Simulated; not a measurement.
## W_Na (site 2) (+5) in a 60-atom cell of Na4WO5 (P-1)

Aim: the structure, spin and electronic states of W_Na (site 2) in Na4WO5 (P-1) with charge +5. The model is a cell of 60 host atoms with 1 Na taken out and 1 W put in.

Calculated with an electronic-structure code; plane-wave PAW DFT, PBEsol; relaxation and single points of a defect supercell at fixed charge in a uniform background.

## (1) Starting point

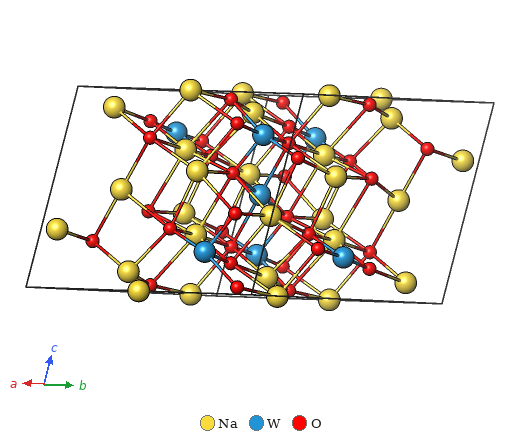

Start, viewed slightly off an axis; sodium yellow, tungsten blue, oxygen red. Bonds to atoms that aren't drawn are left out. Some periodic images of atoms are drawn too.

The cell holds 60 atoms: 23 Na, 7 W and 30 O. Its edges and angles: a = 11.524 Å, b = 8.818 Å, c = 8.442 Å, α = 85.1°, β = 114.8°, γ = 112.2°. It derives from Na4WO5 (space group P-1). Nearest the centre at fractional (0.667, 0.833, 0.500): W18 at 0.00 Å, O39 at 2.28 Å, O41 at 2.28 Å, O44 at 2.30 Å, O48 at 2.30 Å, O59 at 2.75 Å, O57 at 2.75 Å, W27 at 3.17 Å. The cell carries charge +5.

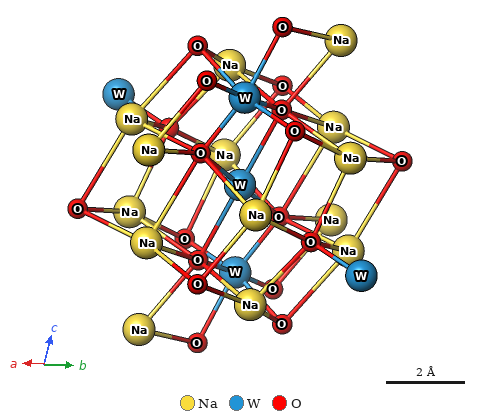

The atoms within 5 Å of the centre.

Screening for the image-charge correction: ε∞ = principal values (3.17, 3.51, 3.52), ε0 = principal values (9.65, 12.82, 16.82), computed on the host (DFPT, PBEsol).

The cell's shortest repeat is 8.4 Å.

## (2) Relaxing the atoms, PBEsol

Random displacements of about 0.08 Å break the site symmetry at the start, so that the relaxation can reach a distorted minimum if there is one. Forces are taken at one point at (¼, ¼, ¼). The cell holds 5 electrons fewer than the neutral one, with a uniform background that keeps it neutral on the whole.

A first try with fixed occupations did not converge (100 cycles in all, 20 s). This run has a Fermi–Dirac width of 0.01 eV.

qp5.relax_smeared/input.yaml

```yaml
crystal:
  lattice:
    - [10.10698909, 5.53552444, -0.0050396]
    - [-6.84288947, 5.56103387, 0.00843592]
    - [-2.77920278, -2.29704297, 7.63366884]
  atoms:
    - { symbol: Na, position: [0.06117553, 0.42706044, 0.90388934] }
    - { symbol: Na, position: [0.39450886, 0.09372711, 0.90388934] }
    - { symbol: Na, position: [0.72784219, 0.76039378, 0.90388934] }
    - { symbol: Na, position: [0.12336185, 0.36743773, 0.29147889] }
    - { symbol: Na, position: [0.45669518, 0.03410439, 0.29147889] }
    - { symbol: Na, position: [0.79002851, 0.70077106, 0.29147889] }
    - { symbol: Na, position: [0.23333825, 0.76884103, 0.39738849] }
    - { symbol: Na, position: [0.56667159, 0.4355077, 0.39738849] }
    - { symbol: Na, position: [0.90000492, 0.10217436, 0.39738849] }
    - { symbol: Na, position: [0.09999508, 0.89782564, 0.60261151] }
    - { symbol: Na, position: [0.43332841, 0.5644923, 0.60261151] }
    - { symbol: Na, position: [0.76666175, 0.23115897, 0.60261151] }
    - { symbol: Na, position: [0.27215781, 0.23960622, 0.09611066] }
    - { symbol: Na, position: [0.60549114, 0.90627289, 0.09611066] }
    - { symbol: Na, position: [0.93882447, 0.57293956, 0.09611066] }
    - { symbol: Na, position: [0.0, 0.5, 0.5] }
    - { symbol: Na, position: [0.33333333, 0.16666667, 0.5] }
    - { symbol: W, position: [0.66666667, 0.83333333, 0.5] }
    - { symbol: Na, position: [0.16666667, 0.83333333, 0.0] }
    - { symbol: Na, position: [0.5, 0.5, 0.0] }
    - { symbol: Na, position: [0.83333333, 0.16666667, 0.0] }
    - { symbol: Na, position: [0.20997149, 0.29922894, 0.70852111] }
    - { symbol: Na, position: [0.54330482, 0.96589561, 0.70852111] }
    - { symbol: Na, position: [0.87663815, 0.63256227, 0.70852111] }
    - { symbol: W, position: [0.29836697, 0.69904798, 0.79377232] }
    - { symbol: W, position: [0.63170031, 0.36571465, 0.79377232] }
    - { symbol: W, position: [0.96503364, 0.03238132, 0.79377232] }
    - { symbol: W, position: [0.03496636, 0.96761868, 0.20622768] }
    - { symbol: W, position: [0.36829969, 0.63428535, 0.20622768] }
    - { symbol: W, position: [0.70163303, 0.30095202, 0.20622768] }
    - { symbol: O, position: [0.15097853, 0.06261567, 0.84390872] }
    - { symbol: O, position: [0.48431187, 0.72928234, 0.84390872] }
    - { symbol: O, position: [0.8176452, 0.395949, 0.84390872] }
    - { symbol: O, position: [0.1823548, 0.604051, 0.15609128] }
    - { symbol: O, position: [0.51568813, 0.27071766, 0.15609128] }
    - { symbol: O, position: [0.84902147, 0.93738433, 0.15609128] }
    - { symbol: O, position: [0.22932098, 0.55041906, 0.60064915] }
    - { symbol: O, position: [0.56265432, 0.21708573, 0.60064915] }
    - { symbol: O, position: [0.89598765, 0.8837524, 0.60064915] }
    - { symbol: O, position: [0.10401235, 0.1162476, 0.39935085] }
    - { symbol: O, position: [0.43734568, 0.78291427, 0.39935085] }
    - { symbol: O, position: [0.77067902, 0.44958094, 0.39935085] }
    - { symbol: O, position: [0.21874488, 0.00192305, 0.24140673] }
    - { symbol: O, position: [0.55207822, 0.66858971, 0.24140673] }
    - { symbol: O, position: [0.88541155, 0.33525638, 0.24140673] }
    - { symbol: O, position: [0.11458845, 0.66474362, 0.75859327] }
    - { symbol: O, position: [0.44792178, 0.33141029, 0.75859327] }
    - { symbol: O, position: [0.78125512, 0.99807695, 0.75859327] }
    - { symbol: O, position: [0.29556097, 0.51377547, 0.96381275] }
    - { symbol: O, position: [0.6288943, 0.18044214, 0.96381275] }
    - { symbol: O, position: [0.96222764, 0.8471088, 0.96381275] }
    - { symbol: O, position: [0.03777236, 0.1528912, 0.03618725] }
    - { symbol: O, position: [0.3711057, 0.81955786, 0.03618725] }
    - { symbol: O, position: [0.70443903, 0.48622453, 0.03618725] }
    - { symbol: O, position: [0.01654974, 0.77338135, 0.31487768] }
    - { symbol: O, position: [0.34988308, 0.44004801, 0.31487768] }
    - { symbol: O, position: [0.68321641, 0.10671468, 0.31487768] }
    - { symbol: O, position: [0.31678359, 0.89328532, 0.68512232] }
    - { symbol: O, position: [0.65011692, 0.55995199, 0.68512232] }
    - { symbol: O, position: [0.98345026, 0.22661865, 0.68512232] }
  host:
    repeats: [1, 1, 1]
    atoms:
      - { symbol: Na, position: [0.06117553, 0.42706044, 0.90388934] }
      - { symbol: Na, position: [0.39450886, 0.09372711, 0.90388934] }
      # ... 58 more atoms of the perfect host
total_charge: 5
basis:
  ecutwfc: 420
  xc_grid: 2
hamiltonian:
  xc: pbesol
kpoints:
  mp_grid: { grid: [1, 1, 1], shift: [0.25, 0.25, 0.25] }
scf:
  occupations: { method: fermi_dirac, width: 0.01 }
  max_iter: 100
output:
  forces: true
  charged_corrections:
    epsilon: [[3.42, 0.15, 0.03], [0.15, 3.28, -0.06], [0.03, -0.06, 3.5]]
    static_epsilon: [[11.4, -1.91, 0.15], [-1.91, 12.44, -2.2], [0.15, -2.2, 15.45]]
    defect_position: [0.666667, 0.833333, 0.5]
relax:
  f_tol: 0.02
  max_steps: 80
  random_displacement: { amplitude: 0.08, seed: 374 }
checkpoint:
  write: "../qp5.relax_smeared.run"
  compress: false
  write_wavefunctions: true
  write_every: 100000
```

On the command line:

```console
dft run input.yaml --threads 4 --pin off --max-ram 6594MiB --backend cpu --events-out ev --progress --plain --runs-dir out
```

Numbers of over 12 decimals in the logs are rounded to 6 here.

The program printed:

```text
[... repeated set-up lines and file paths are left out, and long positions are rounded to six places ...]
Engine: dft, x86_64-unknown-linux-gnu
Pseudopotentials: kind: paw
Pseudopotential: Na, paw, valence charge 9, recommended cutoff 420 eV (normal), Na.paw
Pseudopotential: W, paw, valence charge 14, recommended cutoff 420 eV (normal), W.paw
Pseudopotential: O, paw, valence charge 6, recommended cutoff 420 eV (normal), O.paw
Functional definition: PBEsol
  exchange = pbesol_x
  correlation = pbesol_c
Crystal: 60 atoms, lattice volume = 718.117 Å³
Basis set: ecut = 420 eV, 14055 PW (Γ), exchange–correlation on 160×120×120 points (8 copies of the dense FFT grid, shifted against one another)
Bands: 300, of which v1, the nominal top of the filled ones, is band 240 counted from 1 (239 counted from 0)
Symmetry: 1 space group operations
k-points: 1
Non-local potential: Na, projectors of the file, l = 0: 3, l = 1: 2, l = 2: 1
Non-local potential: W, projectors of the file, l = 0: 3, l = 1: 2, l = 2: 2, l = 3: 1
Non-local potential: O, projectors of the file, l = 0: 2, l = 1: 2, l = 2: 1
PAW form: soft (Blöchl's): semilocal exchange-correlation on the pseudo side does not see the compensation charge
PAW frozen core: Na, regenerated for the run's functional, and the local potential with it (the file was generated under x = pbe(κ = 0.804, μ = 0.219515), c = pbe(β = 0.066725))
PAW frozen core: W, regenerated for the run's functional, and the local potential with it (the file was generated under x = pbe(κ = 0.804, μ = 0.219515), c = pbe(β = 0.066725))
PAW frozen core: O, regenerated for the run's functional, and the local potential with it (the file was generated under x = pbe(κ = 0.804, μ = 0.219515), c = pbe(β = 0.066725))
PAW one-centre angular grid: Na, 110 points (default); XC on 64 Gauss nodes
PAW one-centre angular grid: W, 590 points (default); XC on 64 Gauss nodes
PAW one-centre angular grid: O, 110 points (default); XC on 64 Gauss nodes
Initial density: superposition of atomic densities (neutral atoms scaled as one to the charged cell's electrons: chi_scale 0, normalization atom), corrected by the library's trained network
Initial wavefunctions: pseudopotential atomic-orbital guess
Functional: x = pbesol(κ = 0.804, μ = 0.123457), c = pbesol(β = 0.046)
SCF iter   1: F=—  HF=-122643.329645 eV  |F-HF|=—  |Δ(HF+E_count)|=         —  Δρ=4.04e-2  dr2=4.23e1  ethr=1.77e-3  ⟨swp⟩=5.0  Hψ=937  notcnv=0  defer=38
preconditioner: auto → Resta (q_TF=auto, 2.551 Å⁻¹)  ε∞=3.2  [insulator: Δε(μ)=1.342 eV  Ē_g=18.039 eV  σ=0.010 eV  W_gap=1.00  n_scr=206 (ndim 8)  ℏωp=26.9 eV  f_vac=0.073  D(μ)=0.00/eV (n_scr^D=0)  ε∞_Penn≈3.2]
SCF iter   2: F=—  HF=-122656.537705 eV  |F-HF|=—  |Δ(HF+E_count)|=    1.32e1  Δρ=9.97e-2  dr2=2.42e2  ethr=1.77e-3  ⟨swp⟩=3.0  Hψ=592  notcnv=0  defer=55  recentre
SCF iter   3: F=—  HF=-122640.223452 eV  |F-HF|=—  |Δ(HF+E_count)|=    1.63e1  Δρ=3.16e-2  dr2=2.84e1  ethr=1.77e-3  ⟨swp⟩=3.0  Hψ=590  notcnv=0  defer=53
SCF iter   4: F=—  HF=-122638.246954 eV  |F-HF|=—  |Δ(HF+E_count)|=    1.98e0  Δρ=3.80e-2  dr2=2.38e1  ethr=1.77e-3  ⟨swp⟩=2.0  Hψ=349  notcnv=0  defer=56
SCF iter   5: F=—  HF=-122637.675155 eV  |F-HF|=—  |Δ(HF+E_count)|=   5.72e-1  Δρ=2.34e-2  dr2=8.98e0  ethr=1.77e-3  ⟨swp⟩=3.0  Hψ=357  notcnv=0  defer=49
SCF iter   6: F=—  HF=-122637.637942 eV  |F-HF|=—  |Δ(HF+E_count)|=   3.72e-2  Δρ=1.99e-2  dr2=8.95e0  ethr=1.77e-3  ⟨swp⟩=2.0  Hψ=255  notcnv=0  defer=49
SCF iter   7: F=—  HF=-122637.403567 eV  |F-HF|=—  |Δ(HF+E_count)|=   2.34e-1  Δρ=7.54e-3  dr2=1.14e0  ethr=1.77e-3  ⟨swp⟩=1.0  Hψ=251  notcnv=0  defer=49
SCF iter   8: F=—  HF=-122637.404400 eV  |F-HF|=—  |Δ(HF+E_count)|=   8.33e-4  Δρ=1.11e-2  dr2=1.93e0  ethr=2.36e-4  ⟨swp⟩=2.0  Hψ=350  notcnv=0  defer=49
SCF iter   9: F=—  HF=-122637.387681 eV  |F-HF|=—  |Δ(HF+E_count)|=   1.67e-2  Δρ=5.37e-3  dr2=4.79e-1  ethr=2.36e-4  ⟨swp⟩=1.0  Hψ=251  notcnv=0  defer=49
SCF iter  10: F=—  HF=-122637.395509 eV  |F-HF|=—  |Δ(HF+E_count)|=   7.83e-3  Δρ=8.73e-3  dr2=1.43e0  ethr=9.97e-5  ⟨swp⟩=1.0  Hψ=251  notcnv=0  defer=49  recentre
SCF iter  11: F=—  HF=-122637.389651 eV  |F-HF|=—  |Δ(HF+E_count)|=   5.86e-3  Δρ=7.25e-3  dr2=9.05e-1  ethr=9.97e-5  ⟨swp⟩=1.0  Hψ=251  notcnv=0  defer=49
SCF iter  12: F=—  HF=-122637.382920 eV  |F-HF|=—  |Δ(HF+E_count)|=   6.73e-3  Δρ=2.63e-3  dr2=9.99e-2  ethr=9.97e-5  ⟨swp⟩=1.0  Hψ=251  notcnv=0  defer=49
SCF iter  13: F=—  HF=-122637.381916 eV  |F-HF|=—  |Δ(HF+E_count)|=   1.00e-3  Δρ=2.04e-3  dr2=6.27e-2  ethr=2.08e-5  ⟨swp⟩=1.0  Hψ=251  notcnv=0  defer=49
SCF iter  14: F=—  HF=-122637.381241 eV  |F-HF|=—  |Δ(HF+E_count)|=   6.76e-4  Δρ=8.94e-4  dr2=9.22e-3  ethr=1.31e-5  ⟨swp⟩=1.0  Hψ=251  notcnv=0  defer=49
SCF iter  15: F=—  HF=-122637.381671 eV  |F-HF|=—  |Δ(HF+E_count)|=   4.30e-4  Δρ=5.97e-4  dr2=3.72e-3  ethr=1.92e-6  ⟨swp⟩=1.0  Hψ=251  notcnv=0  defer=49
SCF iter  16: F=—  HF=-122637.381518 eV  |F-HF|=—  |Δ(HF+E_count)|=   1.53e-4  Δρ=4.51e-4  dr2=2.04e-3  ethr=7.75e-7  ⟨swp⟩=1.0  Hψ=251  notcnv=0  defer=49
SCF iter  17: F=—  HF=-122637.381406 eV  |F-HF|=—  |Δ(HF+E_count)|=   1.12e-4  Δρ=3.07e-4  dr2=8.81e-4  ethr=4.25e-7  ⟨swp⟩=1.0  Hψ=251  notcnv=0  defer=49
SCF iter  18: F=—  HF=-122637.381349 eV  |F-HF|=—  |Δ(HF+E_count)|=   5.70e-5  Δρ=2.16e-4  dr2=4.31e-4  ethr=1.84e-7  ⟨swp⟩=2.0  Hψ=254  notcnv=0  defer=49
SCF iter  19: F=—  HF=-122637.381323 eV  |F-HF|=—  |Δ(HF+E_count)|=   2.62e-5  Δρ=1.58e-4  dr2=2.60e-4  ethr=8.98e-8  ⟨swp⟩=1.0  Hψ=251  notcnv=0  defer=49
SCF iter  20: F=—  HF=-122637.381314 eV  |F-HF|=—  |Δ(HF+E_count)|=   8.52e-6  Δρ=1.47e-4  dr2=3.00e-4  ethr=5.42e-8  ⟨swp⟩=2.0  Hψ=254  notcnv=0  defer=49
SCF iter  21: F=—  HF=-122637.381306 eV  |F-HF|=—  |Δ(HF+E_count)|=   7.84e-6  Δρ=7.67e-5  dr2=6.06e-5  ethr=5.42e-8  ⟨swp⟩=1.0  Hψ=251  notcnv=0  defer=49
SCF iter  22: F=—  HF=-122637.381305 eV  |F-HF|=—  |Δ(HF+E_count)|=   1.09e-6  Δρ=5.65e-5  dr2=3.34e-5  ethr=1.26e-8  ⟨swp⟩=2.0  Hψ=252  notcnv=0  defer=49
SCF iter  23: F=—  HF=-122637.381305 eV  |F-HF|=—  |Δ(HF+E_count)|=   1.66e-7  Δρ=4.25e-5  dr2=2.18e-5  ethr=6.96e-9  ⟨swp⟩=1.0  Hψ=251  notcnv=0  defer=49
SCF iter  24: F=—  HF=-122637.381305 eV  |F-HF|=—  |Δ(HF+E_count)|=   1.21e-8  Δρ=4.58e-5  dr2=1.82e-5  ethr=4.54e-9  ⟨swp⟩=2.0  Hψ=273  notcnv=0  defer=49
SCF iter  25: F=-122637.381297 eV  HF=-122637.381304 eV  |F-HF|=6.68e-6  |Δ(HF+E_count)|=   9.19e-7  Δρ=2.83e-5  dr2=7.68e-6  ethr=2.08e-9  ⟨swp⟩=2.0  Hψ=796  notcnv=0
SCF 1 converged in 25 iterations: F = -122637.381297 eV  dr2 = 7.68e-6
  greatest PAW one-centre occupation: 1.000 electrons in one spin orbital (limit 2), on the W atom at site 26 (counted from 0), in its partial waves of l = 0
relax step   1: F+E_penalty+E_count = -122637.38129738 eV  Δ(F+E_penalty+E_count) = +0.000e0 eV  max|allowed force component| = 7.019e0 eV/Å  Δτ_max = 0.0000 Å  (25 SCF iters, dr2 threshold 1.00e-5 eV, accepted)
[... the SCF cycles and remarks between the steps are left out from here to the last step ...]
relax step   2: F+E_penalty+E_count = -122643.40553249 eV  Δ(F+E_penalty+E_count) = -6.024e0 eV  max|allowed force component| = 3.637e0 eV/Å  Δτ_max = 0.1996 Å  (21 SCF iters, dr2 threshold 1.00e-4 eV, accepted)
relax step   3: F+E_penalty+E_count = -122647.29895907 eV  Δ(F+E_penalty+E_count) = -3.893e0 eV  max|allowed force component| = 3.578e0 eV/Å  Δτ_max = 0.2000 Å  (9 SCF iters, dr2 threshold 1.00e-4 eV, accepted)
relax step   4: F+E_penalty+E_count = -122650.01580397 eV  Δ(F+E_penalty+E_count) = -2.717e0 eV  max|allowed force component| = 2.083e0 eV/Å  Δτ_max = 0.1944 Å  (7 SCF iters, dr2 threshold 1.00e-4 eV, accepted)
relax step   5: F+E_penalty+E_count = -122651.07148656 eV  Δ(F+E_penalty+E_count) = -1.056e0 eV  max|allowed force component| = 1.378e0 eV/Å  Δτ_max = 0.2000 Å  (7 SCF iters, dr2 threshold 1.00e-4 eV, accepted)
relax step   6: F+E_penalty+E_count = -122651.41894233 eV  Δ(F+E_penalty+E_count) = -3.475e-1 eV  max|allowed force component| = 1.634e0 eV/Å  Δτ_max = 0.1977 Å  (7 SCF iters, dr2 threshold 1.00e-4 eV, accepted)
relax step   7: F+E_penalty+E_count = -122651.63633241 eV  Δ(F+E_penalty+E_count) = -2.174e-1 eV  max|allowed force component| = 4.752e-1 eV/Å  Δτ_max = 0.2000 Å  (7 SCF iters, dr2 threshold 1.00e-4 eV, accepted)
relax step   8: F+E_penalty+E_count = -122651.67069348 eV  Δ(F+E_penalty+E_count) = -3.436e-2 eV  max|allowed force component| = 1.647e-1 eV/Å  Δτ_max = 0.1479 Å  (7 SCF iters, dr2 threshold 1.91e-5 eV, accepted)
relax step   9: F+E_penalty+E_count = -122651.69470531 eV  Δ(F+E_penalty+E_count) = -2.401e-2 eV  max|allowed force component| = 6.203e-2 eV/Å  Δτ_max = 0.0878 Å  (8 SCF iters, dr2 threshold 2.29e-6 eV, accepted)
relax step  10: F+E_penalty+E_count = -122651.69877598 eV  Δ(F+E_penalty+E_count) = -4.071e-3 eV  max|allowed force component| = 1.978e-2 eV/Å  Δτ_max = 0.0244 Å  (8 SCF iters, dr2 threshold 4.62e-7 eV, accepted)
iter 1 solved again at ethr=7.08e-11 eV; its pass at ethr=3.10e-3 eV (dr2=3.40e-7 eV) is discarded
SCF iter   1: F=—  HF=-122651.698747 eV  |F-HF|=—  |Δ(HF+E_count)|=         —  Δρ=6.78e-6  dr2=3.40e-7  ethr=7.08e-11  ⟨swp⟩=1.0  Hψ=832  notcnv=0  defer=55
SCF iter   2: F=—  HF=-122651.698776 eV  |F-HF|=—  |Δ(HF+E_count)|=   2.88e-5  Δρ=3.66e-6  dr2=1.04e-7  ethr=7.08e-11  ⟨swp⟩=2.0  Hψ=478  notcnv=0  defer=55
SCF iter   3: F=-122651.698776 eV  HF=-122651.698776 eV  |F-HF|=1.87e-8  |Δ(HF+E_count)|=   4.77e-9  Δρ=1.31e-6  dr2=1.55e-8  ethr=2.08e-11  ⟨swp⟩=3.0  Hψ=663  notcnv=0
SCF 11 converged in 3 iterations: F = -122651.698776 eV  dr2 = 1.55e-8
relax step  11: F+E_penalty+E_count = -122651.69877621 eV  Δ(F+E_penalty+E_count) = -2.249e-7 eV  max|allowed force component| = 1.983e-2 eV/Å  Δτ_max = 0.0000 Å  (3 SCF iters, accepted)
NSCF: frozen V_eff on 1 k-points
the band table was solved once a step of the walk had ended and its energy, with any forces and stress, was formed, with the checks that follow a solve (1163 applications of the Hamiltonian). They found nothing against the state; [...]
SCF converged after 3 iterations
Free energy (F): -122651.698776 eV
Harris-Foulkes:  -122651.698776 eV  (|F-HF|=1.87e-8)
Internal energy: -122651.698776 eV  (E = F + TS)
E sigma→0 (E₀):  -122651.698776 eV
Fermi energy:    7.804287 eV
--- Per-component energies (eV) ---
  E_band       = -6117.103543
  E_kinetic    = 11117.795677
  E_local      = -44098.775950  (includes V_loc(G=0)·N_el)
  E_nonlocal   = 4111.801398
  E_hartree    = 15580.275709
  E_xc         = -4894.540216
  E_vxc        = -5576.166938  (∫ρ·V_xc dr)
  E_paw        = -69433.515819  (= ΣΔE_a)
  E_vpaw       = -2832.381671  (= ΣTr[D̂ρ^β])
  E_aug_tail   = 0.072687  (compensation charges beyond the density's cutoff)
  E_ewald      = -35038.681402
  E_core_change = 3.869139  (= ΣΔE_core)
  E_smearing   = -0.000000  (= −TS)
  E_closure    = 0.000000  (closes the sum)
  E_deformation_potential = 81.442848  (in the stress; not in F)
  Σ components = -122651.698776   (vs F -122651.698776, Δ=0.00e0)
--- Forces (eV/Å), atoms counted from 1 ---
  atom   1  Na    -0.00240882    -0.00024803     0.00014811
  atom   2  Na    -0.00016410     0.00438384     0.00098130
  [... 3 atoms left out ...]
  atom   6  Na     0.00347366     0.00233438    -0.00662893
  [... 11 atoms left out ...]
  atom  18  W     -0.00075149     0.01619358     0.00276125
  [... 8 atoms left out ...]
  atom  27  W     -0.00197311     0.00330154     0.00445384
  [... 1 atom left out ...]
  atom  29  W      0.01724600    -0.00576775     0.00836359
  [... 9 atoms left out ...]
  atom  39  O      0.00307243    -0.00803024    -0.00738055
  [... 1 atom left out ...]
  atom  41  O     -0.00437725     0.00791695     0.00234087
  [... 2 atoms left out ...]
  atom  44  O      0.00396366    -0.00133295     0.00490924
  [... 3 atoms left out ...]
  atom  48  O     -0.00550662    -0.00848904     0.00511159
  [... 8 atoms left out ...]
  atom  57  O      0.00655430    -0.01084524     0.01080383
  [... 1 atom left out ...]
  atom  59  O     -0.00390210    -0.00027344    -0.00408971
  [... 1 atom left out ...]
  max |Σ_I F_I| component: 3.00e-5 eV/Å
--- Charged-cell corrections in eV (Makov–Payne, q = +5.000 e, ε = [[11.400, -1.910, 0.150], [-1.910, 12.440, -2.200], [0.150, -2.200, 15.450]]) ---
  F (periodic)     = -122651.698776  (uncorrected; the corrections below are reported, never added to it)
  E_corr1          = +4.318360  (monopole, q²α_M/2ε̄L, of the cell on which ε is isotropic)
  F Makov-Payne    = -122647.380417  (F + E_corr1; no measured alignment; for a localised charge, not one spread in a band: unchecked)
  no potential alignment in this run, which stands beside a crystal: run the host's input off dft write-host-input, and read the two finished runs by dft place-levels (neither reads a slab, a wire or a sheet, whose cell leaves a vacuum)
--- Band table (eV) ---
  k-point 0: bands = ["-68.3194", "-68.0716", "-68.0623", "-67.5242", [... 292 left out ...] "16.4973", "16.6112", "16.6695", "16.7551"]
--- Relaxed structure (11 steps of the walk, 11 accepted, 0 SCFs on fresh bases) ---
  F+E_penalty+E_count = -122651.69877621 eV   max|allowed force component| = 1.983e-2 eV/Å
  atoms:
    - { symbol: Na, position: [0.057598, 0.422223, 0.901666] }
    - { symbol: Na, position: [0.389051, 0.084154, 0.912902] }
    [... 3 atoms left out ...]
    - { symbol: Na, position: [0.798034, 0.699671, 0.288495] }
    [... 11 atoms left out ...]
    - { symbol: W, position: [0.667871, 0.803521, 0.517007] }
    [... 8 atoms left out ...]
    - { symbol: W, position: [0.974840, 0.035274, 0.801792] }
    [... 1 atom left out ...]
    - { symbol: W, position: [0.359435, 0.635429, 0.197715] }
    [... 9 atoms left out ...]
    - { symbol: O, position: [0.861277, 0.872731, 0.565333] }
    [... 1 atom left out ...]
    - { symbol: O, position: [0.478346, 0.797035, 0.429436] }
    [... 2 atoms left out ...]
    - { symbol: O, position: [0.600539, 0.709034, 0.289609] }
    [... 3 atoms left out ...]
    - { symbol: O, position: [0.739698, 0.968523, 0.699824] }
    [... 8 atoms left out ...]
    - { symbol: O, position: [0.685566, 0.108885, 0.321030] }
    [... 1 atom left out ...]
    - { symbol: O, position: [0.651783, 0.626543, 0.633438] }
    [... 1 atom left out ...]
```

Run time: 45 s. Hardware: 4 threads of AMD EPYC 9R45, shared host; peak memory 1.6 GiB; 2.7 min of CPU time.

[end of part 1 of 2]

[Logs are printed without paths, hosts, clocks, repeated set-up lines and the standing remarks that a program may print on its own settings, such as how far it seeks lower states.]

[Hosts, paths, dates, database ids (printed as entryN), source tags and the programs' standing remarks are cut or masked in the printed files.]

[A defect's name tells the site on which it was built; relaxed atoms can leave that site.]

[For some hosts the program warned that the k-mesh of the response run may be too coarse for force constants and the static dielectric constant; such warnings are not shown here.]
